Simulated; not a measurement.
# Run report: CH6AlFO, single-point calculation

CH6AlFO, computed with RKS PBE0-D4/def2-TZVPP.

The geometry is the reactant side of a reaction. The reaction was set up to form Al1–O6 and H2–H5 and to break Al1–H2 and H5–O6 (atoms counted from 1 in the order of the input); sticks are drawn by distance alone. The geometry comes from this level: PBE0-D4/def2-TZVP.

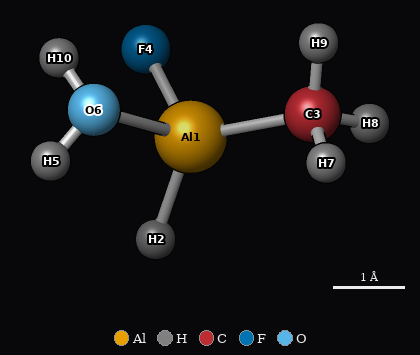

*The structure (ball-and-stick view, seen at an oblique angle; atoms are numbered from 1 in the order of the input). Sticks mark near contacts.*

**The input**
```yaml
crystal:
  periodic: [false, false, false]
  atoms:
    - {symbol: Al, position_ang: [-0.623693, 0.331132, -0.012543]}
    - {symbol: H, position_ang: [-0.902328, 1.896753, -0.158259]}
    - {symbol: C, position_ang: [0.376479, -0.416399, 1.481279]}
    - {symbol: F, position_ang: [-1.787494, -0.662937, -0.718975]}
    - {symbol: H, position_ang: [0.656949, 0.930755, -2.125685]}
    - {symbol: O, position_ang: [0.533074, 0.104139, -1.645672]}
    - {symbol: H, position_ang: [1.298769, 0.142479, 1.670082]}
    - {symbol: H, position_ang: [-0.207805, -0.384193, 2.406613]}
    - {symbol: H, position_ang: [0.650702, -1.461982, 1.311649]}
    - {symbol: H, position_ang: [0.005247, -0.479747, -2.208488]}
basis:
  gaussian: {orbitals: def2-TZVPP}
hamiltonian: {xc: pbe0, dispersion: d4}
output: {orbitals: {seedname: orbitals}}
```

Run on 4 threads of Arm Neoverse V2, 23 GiB of memory available, shared host.

Command:
```bash
dft run in.yaml --threads 4 --pin off --events-out ev --progress --plain --max-ram 9574MiB
```

**The program's output**
```
Functional definition: PBE0
  name "PBE0"
  cite "Adamo & Barone, J. Chem. Phys. 110, 6158 (1999) doi:10.1063/1.478522"
  cite "Perdew, Burke & Ernzerhof, Phys. Rev. Lett. 77, 3865 (1996) doi:10.1103/PhysRevLett.77.3865"
  parent pbe
  parameter a = 0.25
  parameter kappa = 0.804
  parameter beta = 0.06672455060314922
  exchange = (1 - a)*pbe_x(kappa = kappa, mu = beta*pi^2/3) + a*exact_x
  correlation = pbe_c(beta = beta)
1141 factors; their error is unknown
mean field evaluation 1: about -12482.1416 eV, gradient 7.5e1 eV
mean field evaluation 2: about -12475.0745 eV, gradient 9.6e1 eV
mean field evaluation 4: about -12492.1743 eV, gradient 4.3e0 eV
mean field evaluation 8: about -12492.2113 eV, gradient 4.5e-2 eV
mean field evaluation 16: about -12492.2322 eV, gradient 3.6e-5 eV
mean field -12492.23224174 eV, -459.0810673447 hartree, gradient 3.6e-5 eV, S^2 0.000000; 0 other end points of the search recorded, 0 dependent functions left out
reference -12492.23227479 eV, -459.0810685595 hartree; 21, 21 occupied and 198, 198 virtual orbitals, 1141 factors
Total energy: -12492.35193049 eV, -459.0854658251 hartree
```

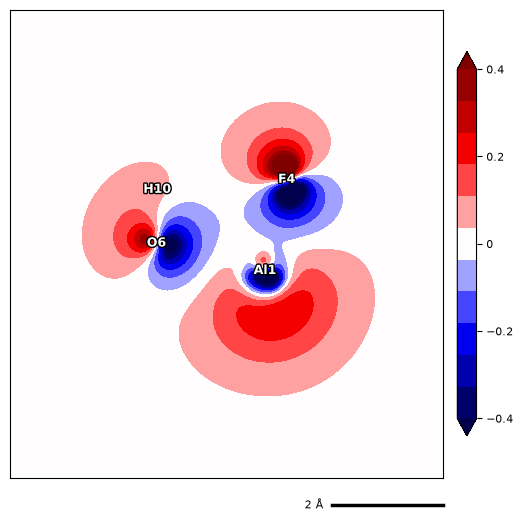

*The HOMO−1 on the plane of atoms F4, Al1 and O6 (values in Å⁻³ᐟ²; the overall sign is arbitrary).*

It lies mainly on Al1 (30 %), H2 (30 %), C3 (20 %) and F4 (10 %). Its energy is −9.07 eV.

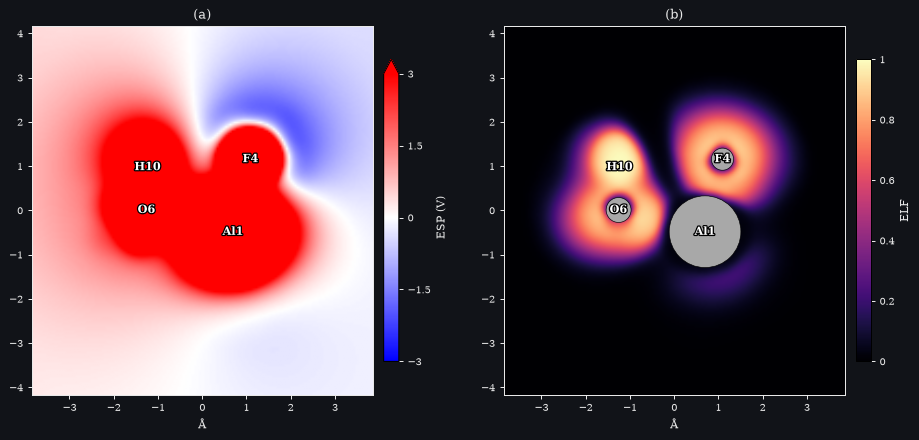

*(a) electrostatic potential; (b) ELF on the plane of atoms Al1, O6 and H10. Grey discs, where drawn, cover atomic cores.*

The section cuts through Al, F, O and H sites. Al–F (1.69 Å): the ELF peaks at about 0.85 in the valence shell of F, 0.5 Å from its nucleus, and is about 0.35 at the midpoint. Al–O (2.01 Å): the ELF peaks at about 0.90 in the valence shell of O, 0.6 Å from its nucleus, and is about 0.55 at the midpoint.

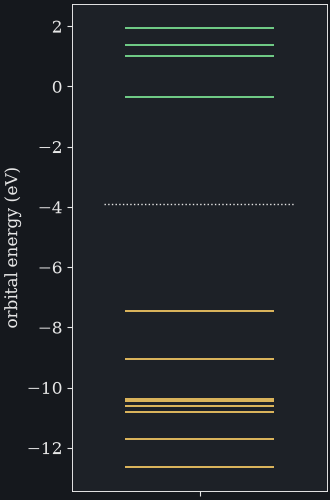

*Orbital energies near the frontier; the dotted line parts filled from empty levels, and levels within 0.02 eV of each other stand side by side.*

Highest filled −7.47 eV, lowest empty −0.35 eV, 7.12 eV apart.

**Key numbers**

| quantity | value |
| --- | --- |
| outcome | converged |
| total energy | −12492.3519 eV |
| mean-field energy | −12492.2323 eV |
| dispersion energy | −0.1197 eV |
| SCF solution under orbital rotations | stable |
| HOMO | −7.47 eV |
| LUMO | −0.35 eV |
| wall time | 1.8 s (CPU time 6.5 s) |
| peak memory | 0.43 GiB |
